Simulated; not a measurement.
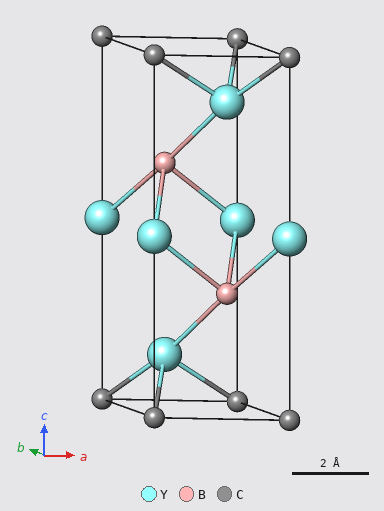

The crystal in a ball-and-stick representation, seen slightly off an axis. The edges of the conventional unit cell are marked. Cell: a = 3.61 Å, b = 3.61 Å, c = 9.70 Å, α = 90.00°, β = 90.00°, γ = 120.00°.

Source of the structure: a structure type filled with these elements by a generator (whether the compound takes this form wasn't checked). Earlier steps of the study, as a rule a relaxation of our own, may have changed the cell and positions, so they can lie some per cent off the listed ones. The program was used for an electronic-structure calculation on it.

**Describe the crystal.**

The structure is one of Y₃B₂C. It belongs to space group P-3m1 (No. 164) and has a primitive hexagonal lattice. Counting shared atoms by their share gives 3 Y, 2 B, 1 C, or 6 atoms. B bonds to six Y in a distorted octahedral arrangement at about 2.7 to 2.8 Å. The neighbours of C are six Y in an octahedral arrangement at about 2.5 Å. Y takes two kinds of site: 2d with three B and three C in a distorted octahedral arrangement (about 2.8 Å to B, 2.5 Å to C); 1b with six B in a distorted octahedral arrangement at about 2.7 Å. The bonds build a three-dimensional framework.

Calculation details: unnamed code, DFT PBE, scalar-relativistic, plane waves, PAW; wavefunction cutoff 420 eV, a 12×12×4 grid in reciprocal space, Gaussian smearing of 0.1 eV, no spin polarisation.

**How large a gap does the method give, if there is one?**

A metal: bands cross the Fermi level.

**List the Bader charges.**

Y +1.55 to +1.68 e; B -1.45 e; C -2.00 e.

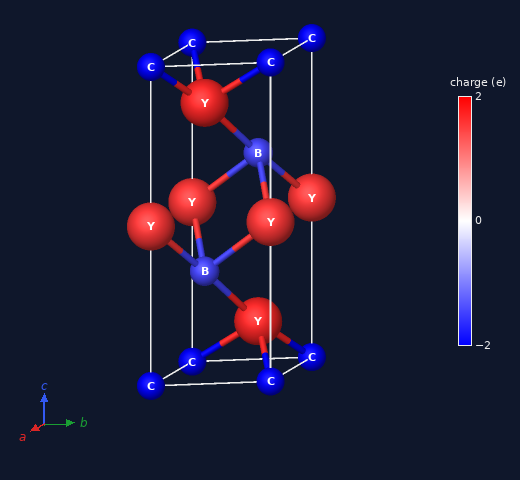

The atoms coloured by those charges. The run's cell of 6 atoms is drawn.

**Is the structure relaxed at this level of theory?**

Yes. All forces vanish to within 0.01 eV/Å. The pressure is 0.0 GPa, close to zero.

The PBE single point behind this (6 atoms in its input) took 62 s of wall time on one thread of Intel Xeon at 2.7 GHz, with a peak memory of 0.6 GiB. The command was `dft run input.yaml --threads 1 --pin off --max-ram 2560MiB --backend cpu --events-out ev --progress --plain --runs-dir out`. The host was shared with other jobs. The program was a development build.
